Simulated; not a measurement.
# Bilayer T-MnO2: surface electronic structure, part 4 of 4

How far below the vacuum do the levels of bilayer T-MnO2 lie, and where along the normal do they sit?

DFT, PBEsol+U, plane-wave PAW, default files, scalar-relativistic.

So far, ionisation potential, upper face (eV): step 3 (relaxing the atoms) 8.32; step 4 (layer-resolved bands, DOS and potential) 8.32.

### Step 6. Before relaxation

System of this step: MnO2. The cell holds 6 atoms: 4 O and 2 Mn. Cell: a = 2.855 Å, b = 2.855 Å, c = 22.015 Å, α = 90.0°, β = 90.0°, γ = 120.0°. It derives from MnO2. How the cell was made: sheets cut from a layered crystal; 2 sheets. Regions: L1, 1 atom (1 O); L2, 1 atom (1 Mn); L3, 1 atom (1 O); mid, 1 atom (1 O); rest, 2 atoms (1 Mn and 1 O). Vacuum lies along c.

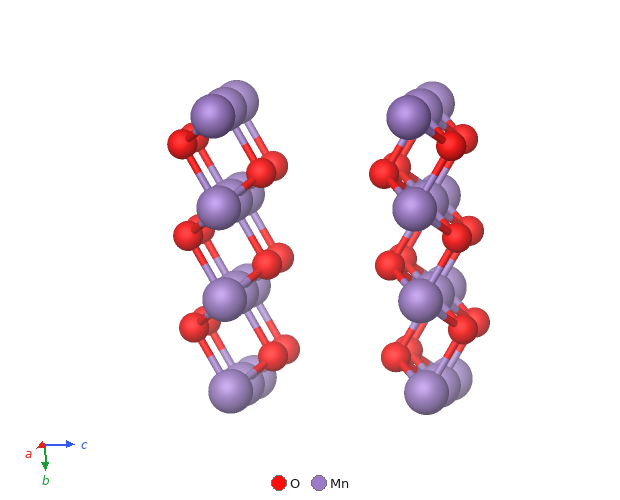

The cell of this step (oxygen red, manganese light purple). 2×3×1 cells are drawn. Some periodic images of atoms are drawn too.

The unrelaxed cell shows how much of the result comes from relaxation.

Input file input.yaml:

```yaml
crystal:
  lattice:
    - [2.854955437, 0.0, 0.0]
    - [-1.427477719, 2.472463935, 0.0]
    - [0.0, 0.0, 22.0150501733]
  atoms:
    - { symbol: O, position: [0.666666667, 0.333333333, 0.659323965] }
    - { symbol: Mn, position: [0.0, 0.0, 0.616076759], spin: 4.0 }
    - { symbol: O, position: [0.333333333, 0.666666667, 0.572829554] }
    - { symbol: O, position: [0.333333333, 0.666666667, 0.427170446] }
    - { symbol: Mn, position: [0.0, 0.0, 0.383923241], spin: 4.0 }
    - { symbol: O, position: [0.666666667, 0.333333333, 0.340676035] }
magnetization:
  spin_polarized: true
kpoints:
  mp_grid: { grid: [18, 18, 1] }
scf:
  occupations: { method: fermi_dirac, width: 0.05 }
  n_extra_bands: 8
hamiltonian:
  xc: pbesol
  pseudopotentials: { kind: paw }
  hubbard: [{ species: Mn, l: d, u_eff: 3.9 }]
output:
  forces: true
  write_potential: true
  volumetric_format: []
  efg: { contact_densities: true }
  dos:
    projected: true
    de: 0.05
    e_range: [-30, 12]
    method: { smearing: { sigma: 0.15, scheme: gaussian } }
  eigenstates:
    kpoints:
      - [0.33333333, 0.33333333, 0.0]
      - [0.31666667, 0.31666667, 0.0]
      - [0.3, 0.3, 0.0]
      - [0.28333333, 0.28333333, 0.0]
      - [0.26666667, 0.26666667, 0.0]
      - [0.25, 0.25, 0.0]
      # [... 40 more points ...]
      - [0.36666667, 0.26666667, 0.0]
      - [0.35, 0.3, 0.0]
    e_range: [-8.0, 4.0]
    unfold:
      supercell_matrix: [[1, 0, 0], [0, 1, 0], [0, 0, 1]]
      layers:
        axis: 3
        edges: [0.158982, 0.420792, 0.579208, 0.580116, 0.841018]
```

On the command line:

```
> dft run input.yaml --threads 4 --pin off --max-ram 12288MiB --backend cpu --events-out ev --progress --plain --runs-dir out
```

Numbers of over 12 decimals in the logs are rounded to 6 here.

Output:

```text
[...]
Crystal: 6 atoms, lattice volume = 155.399 Å³
Basis set: ecut = 420 eV, 3061 PW (Γ), exchange–correlation on 40×40×300 points (8 copies of the dense FFT grid, shifted against one another)
Bands: 35, of which v1, the nominal top of the filled ones, is band 27 counted from 1 (26 counted from 0)
Symmetry: 12 space group operations
[...]
k-points: 37 of 324 (time reversal used)
[...]
Starting moments: Σ|m| = 8 μB on 2 of 6 sites
[...]
SCF iter   1: F=—  HF=-9978.494072 eV  |F-HF|=—  |Δ(HF+E_count)|=         —  Δρ=8.17e-2 (↑8.17e-2 ↓6.48e-2)  dr2=2.59e1  dr2_m=1.51e0  M=6.000 μB ∫|m|=7.240 μB  β_m=0.30  ethr=3.10e-3  ⟨swp⟩=9.2  Hψ=12254  notcnv=0
[...]
SCF iter  16: F=-9975.599266 eV  HF=-9975.599266 eV  |F-HF|=7.20e-9  |Δ(HF+E_count)|=   3.23e-9  Δρ=1.44e-6 (↑1.44e-6 ↓8.63e-7)  dr2=8.61e-9  dr2_m=1.01e-9  M=6.000 μB ∫|m|=6.892 μB  ethr=8.19e-11  ⟨swp⟩=8.0  Hψ=17099  notcnv=0
SCF 1 converged in 16 iterations: F = -9975.599266 eV  dr2 = 8.61e-9
[...]
SCF converged after 16 iterations
an eigenvalue changed by more than its tolerance at an iteration that met the thresholds in force, so the SCF went on 1 time: the last check found none over its tolerance
Magnetization: 6.0000 μB (30.0000 up, 24.0000 down)
Absolute magnetization: 6.8951 μB (∫|ρ↑−ρ↓|, with the PAW one-centre terms)
[...]
Per-site moments (μB) at R_I (Å): [(-0.094695, 0.785203), (2.755902, 0.785203), (-0.094731, 0.785203), (-0.094731, 0.785203), (2.755902, 0.785203), (-0.094695, 0.785203)]
Free energy (F): -9975.599266 eV
[...]
Internal energy: -9975.599266 eV  (E = F + TS)
E sigma→0 (E₀):  -9975.599266 eV
Fermi energy:    -0.798758 eV
[...]
--- Forces (eV/Å), atoms counted from 1 ---
  atom   1  O     -0.00000000    -0.00000000     0.08240461
  atom   2  Mn     0.00000000     0.00000000     0.01088565
  atom   3  O      0.00000000     0.00000000    -0.06458616
  atom   4  O      0.00000000     0.00000000     0.06458616
  atom   5  Mn    -0.00000000     0.00000000    -0.01088565
  atom   6  O     -0.00000000    -0.00000000    -0.08240461
  max |Σ_I F_I| component: 3.66e-17 eV/Å
[...]
atom   1  O  V_zz =    -3.108148   η = 0.0000   by run symmetry: allowed
[...]
atom   2  Mn V_zz =    +1.845628   η = 0.0000   by run symmetry: allowed
[...]
atom   3  O  V_zz =    -3.095349   η = 0.0000   by run symmetry: allowed
[...]
atom   4  O  V_zz =    -3.095349   η = 0.0000   by run symmetry: allowed
[...]
atom   5  Mn V_zz =    +1.845628   η = 0.0000   by run symmetry: allowed
[...]
atom   6  O  V_zz =    -3.108148   η = 0.0000   by run symmetry: allowed
[...]
--- Band table (eV; the first three rows and the last of 74) ---
  k-point 0 ↑: bands = [... 23 lower, -2.6096, -2.3753, -2.3753, -2.3635, -2.3635, -2.3284, -2.1470, 1.5538, ... 4 higher]
  k-point 1 ↑: bands = [... 23 lower, -2.6331, -2.6287, -2.5039, -2.3597, -2.3480, -2.1729, -2.0230, 1.4338, ... 4 higher]
  k-point 2 ↑: bands = [... 23 lower, -2.9635, -2.6841, -2.3548, -2.3320, -2.3203, -2.1036, -1.9337, 1.1133, ... 4 higher]
  k-point 36 ↓: bands = [... 23 lower, -3.6472, 1.4777, 1.4929, 1.9526, 1.9866, 1.9870, 2.0216, 2.9674, ... 4 higher]
Occupation matrices written to <dir>
```

Wall time 22 s (4 threads of Intel Xeon Platinum 8488C (Sapphire Rapids), shared host); peak memory 0.83 GiB; 85 s of CPU time.

This step gave:

```yaml
free_energy: -9975.5993 eV
fermi_energy: -0.7988 eV
absolute_magnetization: 6.895 μB
site_moments: -0.09470, 2.756, -0.09473, -0.09473, 2.756, -0.09470 μB
gap_on_the_k_mesh: 2.103 eV
ionisation_potential_upper_face: 8.360 eV
upper_vacuum_level_less_the_lowest_empty_level_kohn_sham_affinity: 6.257 eV
ionisation_potential_lower_face: 8.360 eV
```

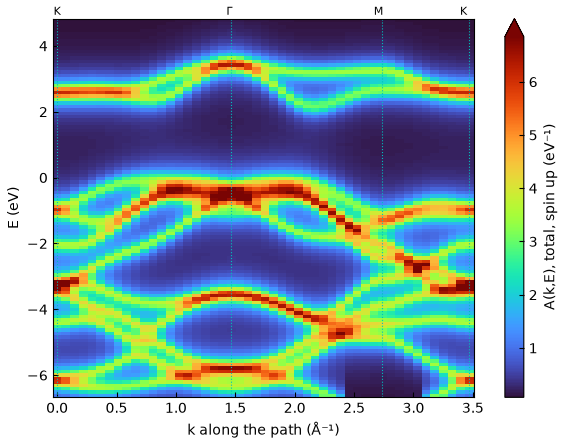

A(k,E), total, spin up over k along the path and E. Zero: valence-band maximum.

Peaks of A(k,E) at the labelled points: for each region the eleven nearest the zero at most, each over 6 % of that point's highest, and the highest may be left out; weight and spread sum the levels within three half widths or 0.3 eV, so near peaks share levels. Peaks of the spectral function, the first 40 of 75 rows:

```csv
point,weight on,E (eV),A (1/eV),weight near the peak,rms spread of levels (eV)
K,total,-6.14,6.586,4,0.01
K,total,-4.34,10.52,8,0.159
K,total,-3.28,8.776,6,0.103
K,total,-2.02,11.31,8,0.103
K,total,-0.98,6.493,4,0.064
K,total,2.58,6.602,4,0.039
K,total,3.38,4.629,6,0.237
K,total,3.86,7.15,6,0.237
K,top,-6.14,2.764,1.685,0.01
K,top,-4.34,3.808,2.843,0.157
K,top,-3.28,3.647,2.565,0.104
K,top,-2,3.902,2.715,0.096
K,top,-0.98,2.6,1.602,0.06
K,top,2.58,2.795,1.686,0.039
K,top,3.38,2.152,2.843,0.237
K,top,3.86,3.387,2.843,0.237
K,middle,-6.14,1.018,0.605,0.012
K,middle,-4.34,2.806,2.232,0.164
K,middle,-3.26,1.453,0.849,0.088
K,middle,-2.04,3.495,2.511,0.116
K,middle,-0.98,1.268,0.781,0.079
K,middle,2.58,0.975,0.607,0.036
K,middle,3.36,0.309,0.298,0.247
K,middle,3.86,0.36,0.298,0.247
Γ,total,-6.3,3.866,6,0.255
Γ,total,-5.8,6.965,5,0.19
Γ,total,-4.02,9.855,10,0.242
Γ,total,-3.56,8.069,10,0.242
Γ,total,-0.58,14.8,13,0.196
Γ,total,2.94,7.388,8,0.254
Γ,total,3.42,7.436,8,0.254
Γ,total,4.32,3.59,2,0.03
Γ,top,-6.3,1.614,2.599,0.251
Γ,top,-5.8,3.077,2.196,0.185
Γ,top,-4.02,3.87,4.169,0.244
Γ,top,-3.56,3.644,4.169,0.244
Γ,top,-0.58,5.024,4.422,0.194
Γ,top,2.94,3.486,3.504,0.253
Γ,top,3.42,2.999,3.504,0.253
Γ,top,4.32,1.567,0.88,0.03
```

Maxima picked by a test of local sharpness, so broad peaks and shoulders can be missing; peaks within 0.45 eV of a curve's cut are left out. Valence peaks, by row:

```csv
photon energy (eV),binding energy (eV),height (% of the maximum within 13 eV),main shell,its share (%)
21.2,4.022,98.76,O 2p,78.49
21.2,2.122,91.96,O 2p,89.01
21.2,0.6219,100,O 2p,94.4
60,16.82,31.98,O 2s,78.37
60,4.022,100,O 2p,52.04
60,2.172,78.25,O 2p,70.11
60,0.6719,76.27,O 2p,82.91
1487,16.82,354.1,O 2s,96.81
1487,3.972,100,Mn 3d,64.88
1487,2.172,65.8,Mn 3d,47.5
1487,1.172,52.47,O 2p,43.27
8048,16.82,1134,O 2s,97.53
8048,3.922,100,O 2s,40.12
8048,2.122,80.97,O 2s,42.3
9252,16.82,1188,O 2s,97.41
9252,3.922,100,O 2s,41.96
9252,2.122,82.42,O 2s,43.46
```

From the valence-band maximum. Table of planar mean, electrostatic potential by z:

```csv
z (Å),"planar mean, electrostatic potential (eV)"
0,8.36
2,8.36
4,8.36
6,8.25
8,-12.3
10,4.44
12,4.66
14,-12.4
16,8.24
18,8.36
20,8.36
```

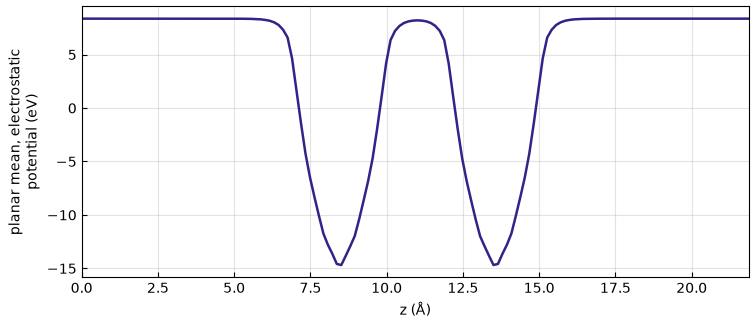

Planar mean, electrostatic potential against z.

Spectra as before, but with a recipe of its own (widths, and in some runs the light), which changes peak heights and what is resolved: Gaussian 0.45 eV, Lorentzian 0.1 eV plus 0.03 times the binding energy, unpolarised light, analyser at 60°, emission 60° from the normal, Fermi edge at 300 K; some photon energies differ too.

Levels are drawn here with a half width of 0.2 eV, so heights of A(k,E) don't compare between steps with other widths.

Side by side:

```csv
quantity,this run,base run,difference
"ionisation potential, upper face (eV)",8.3602,8.3192,0.0410
upper vacuum level less the lowest empty level (Kohn–Sham affinity) (eV),6.2574,6.2899,-0.0325
gap on the k-mesh (eV),2.1027,2.0294,0.0734
```

The two runs differ clearly in the gap on the k-mesh: 2.10 eV against 2.03 eV.

### Step 7. Maps in the surface zone

Analysers record intensity over the zone at fixed energy, so the same weights are taken on a square grid of wave vectors.

Input file input.yaml:

```yaml
crystal:
  lattice:
    - [2.8549554369, 3.0e-10, 0.0]
    - [-1.4274777187, 2.4724639349, 0.0]
    - [0.0, 0.0, 22.0150501733]
  atoms:
    - { symbol: O, position: [0.6666666667, 0.3333333333, 0.6547635174] }
    - { symbol: Mn, position: [0.0, 0.0, 0.6114083331], spin: 4.0 }
    - { symbol: O, position: [0.3333333333, 0.6666666667, 0.5680772318] }
    - { symbol: O, position: [0.3333333333, 0.6666666667, 0.4319227682] }
    - { symbol: Mn, position: [0.0, 0.0, 0.3885916669], spin: 4.0 }
    - { symbol: O, position: [0.6666666667, 0.3333333333, 0.3452364826] }
magnetization:
  spin_polarized: true
kpoints:
  mp_grid: { grid: [18, 18, 1] }
scf:
  occupations: { method: fermi_dirac, width: 0.05 }
  n_extra_bands: 8
hamiltonian:
  xc: pbesol
  pseudopotentials: { kind: paw }
  hubbard: [{ species: Mn, l: d, u_eff: 3.9 }]
output:
  forces: true
  write_potential: true
  volumetric_format: []
  eigenstates:
    kpoints:
      - [0.2838967, -0.262112, 0.0]
      - [0.3734096, -0.3068685, 0.0]
      - [0.4629225, -0.3516249, 0.0]
      - [-0.4475646, -0.3963814, 0.0]
      - [-0.3580517, -0.4411378, 0.0]
      - [-0.2685387, -0.4858943, 0.0]
      # [... 74 more points ...]
      - [-0.0895129, 0.0447565, 0.0]
      - [0.0, 0.0, 0.0]
    e_range: [-3.0, 1.5]
    unfold:
      supercell_matrix: [[1, 0, 0], [0, 1, 0], [0, 0, 1]]
      layers:
        axis: 3
        edges: [0.163542, 0.420614, 0.575277, 0.575377, 0.836457]
```

Output:

```text
[...]
Crystal: 6 atoms, lattice volume = 155.399 Å³
Basis set: ecut = 420 eV, 3061 PW (Γ), exchange–correlation on 40×40×300 points (8 copies of the dense FFT grid, shifted against one another)
Bands: 35, of which v1, the nominal top of the filled ones, is band 27 counted from 1 (26 counted from 0)
Symmetry: 12 space group operations
[...]
k-points: 37 of 324 (time reversal used)
[...]
Starting moments: Σ|m| = 8 μB on 2 of 6 sites
[...]
SCF iter   1: F=—  HF=-9978.473574 eV  |F-HF|=—  |Δ(HF+E_count)|=         —  Δρ=8.16e-2 (↑8.16e-2 ↓6.47e-2)  dr2=2.59e1  dr2_m=1.51e0  M=6.000 μB ∫|m|=7.243 μB  β_m=0.30  ethr=3.10e-3  ⟨swp⟩=9.1  Hψ=12311  notcnv=0
[...]
SCF iter  15: F=-9975.590212 eV  HF=-9975.590213 eV  |F-HF|=3.18e-8  |Δ(HF+E_count)|=   3.47e-7  Δρ=5.13e-6 (↑5.13e-6 ↓2.84e-6)  dr2=4.89e-8  dr2_m=1.13e-8  M=6.000 μB ∫|m|=6.899 μB  ethr=1.85e-10  ⟨swp⟩=17.7  Hψ=24283  notcnv=0
SCF 1 converged in 15 iterations: F = -9975.590212 eV  dr2 = 4.89e-8
[...]
SCF converged after 15 iterations
Magnetization: 6.0000 μB (30.0000 up, 24.0000 down)
Absolute magnetization: 6.9028 μB (∫|ρ↑−ρ↓|, with the PAW one-centre terms)
[...]
Per-site moments (μB) at R_I (Å): [(-0.095840, 0.785694), (2.758511, 0.785584), (-0.095679, 0.785584), (-0.095679, 0.785584), (2.758511, 0.785584), (-0.095840, 0.785694)]
Free energy (F): -9975.590212 eV
[...]
Internal energy: -9975.590212 eV  (E = F + TS)
E sigma→0 (E₀):  -9975.590212 eV
Fermi energy:    -0.782275 eV
[...]
--- Forces (eV/Å), atoms counted from 1 ---
  atom   1  O     -0.00000000    -0.00000000     0.03911776
  atom   2  Mn    -0.00000000     0.00000000     0.03112747
  atom   3  O     -0.00000000     0.00000000    -0.00149017
  atom   4  O     -0.00000000     0.00000000     0.00149017
  atom   5  Mn     0.00000000     0.00000000    -0.03112747
  atom   6  O     -0.00000000    -0.00000000    -0.03911776
  max |Σ_I F_I| component: 7.42e-17 eV/Å
--- Band table (eV; the first three rows and the last of 74) ---
  k-point 0 ↑: bands = [... 23 lower, -2.5767, -2.3812, -2.3812, -2.3593, -2.3593, -2.3526, -2.0867, 1.5339, ... 4 higher]
  k-point 1 ↑: bands = [... 23 lower, -2.6422, -2.6284, -2.4578, -2.3656, -2.3440, -2.1919, -1.9729, 1.4133, ... 4 higher]
  k-point 2 ↑: bands = [... 23 lower, -2.9597, -2.7457, -2.3379, -2.3228, -2.3164, -2.1221, -1.8768, 1.0914, ... 4 higher]
  k-point 36 ↓: bands = [... 23 lower, -3.5769, 1.4748, 1.4968, 1.9365, 1.9825, 1.9831, 2.0338, 2.9506, ... 4 higher]
Occupation matrices written to <dir>
```

It took 25 s on 4 threads; peak memory 1 GiB.

Numbers from this step:

```
free energy                                                         : -9975.5902 eV
Fermi energy                                                        : -0.7823 eV
absolute magnetization                                              : 6.903 μB
site moments                                                        : -0.09584, 2.759, -0.09568, -0.09568, 2.759, -0.09584 μB
gap on the k-mesh                                                   : 2.029 eV
ionisation potential, upper face                                    : 8.319 eV
upper vacuum level less the lowest empty level (Kohn–Sham affinity) : 6.290 eV
ionisation potential, lower face                                    : 8.319 eV
```

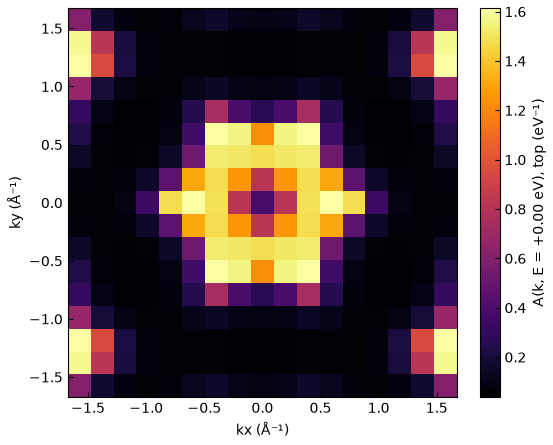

A(k, E = +0.00 eV), top over kx and ky. Zero: valence-band maximum; centre [0, 0, 0]; axes [1, 0, 0], [0, 1, 0].

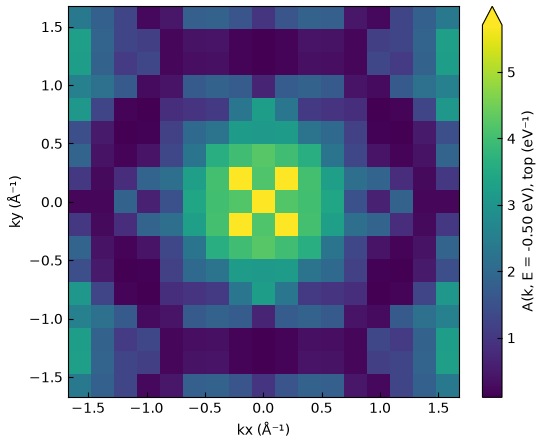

A(k, E = -0.50 eV), top over kx and ky. Zero: valence-band maximum; centre [0, 0, 0]; axes [1, 0, 0], [0, 1, 0].

Levels are drawn here with a half width of 0.08 eV, so heights of A(k,E) don't compare between steps with other widths.

In the map at +0.00 eV the intensity peaks 0.59 Å⁻¹ from the map's centre (the map runs past the first zone), and 26 % of the points pass 30 % of that peak; the grid step of 0.20 Å⁻¹ is coarse against sharp contours.

### Step 8. Outcome

```
ionisation potential          : 8.32 eV
electron affinity (Kohn–Sham) : 6.29 eV
```

In words: The valence top of bilayer T-MnO2 lies 8.32 eV below the vacuum and the lowest empty level 6.29 eV. At 21.2 eV the valence spectrum has its highest listed peaks within 10.8 eV at 0.6 eV (O 2p), 1.2 eV (O 2p), 2.2 eV (O 2p), 4.0 eV (O 2p) and 4.4 eV (O 2p). At 1486.7 eV the valence spectrum has its highest listed peaks within 13 eV at 1.3 eV (mixed, Mn 3d leading), 2.2 eV (mixed, Mn 3d leading), 3.9 eV (Mn 3d), 4.5 eV (Mn 3d) and 4.9 eV (Mn 3d), and the deeper O 2s line at 16.8 eV is higher still. The shell named is the one with most of the intensity, cross sections included, not always the one with most states there. In the main run, from 1486.7 eV towards hard X-rays the O 2s share grows by 15 points, as its cross section falls more slowly with photon energy than those of the shells it gains on. With the starting positions, the ionisation potential moves from 8.32 to 8.36 eV. The state is magnetic, reached from one typed start. The structure comes from a computed Materials Project entry, not from a measurement. The in-plane lattice is the parent's, not this functional's own, and band edges are sensitive to such strain. The metal moments are parallel here, while many such compounds order antiferromagnetically, which changes gaps and band edges. The affinity uses the Kohn–Sham gap, which is too small, so the true affinity is lower and the true ionisation potential usually higher.

[Logs are printed without paths, hosts, clocks, repeated set-up lines and the standing remarks that a program may print on its own settings, such as how far it seeks lower states.]

[Hosts, paths, dates, database ids (printed as entryN), source tags and the programs' standing remarks are cut or masked in the printed files.]

[Maps of the electrostatic potential energy from the program leave out the sawtooth potential of an applied field or a dipole correction, so their vacuum need not be flat; work functions include it.]
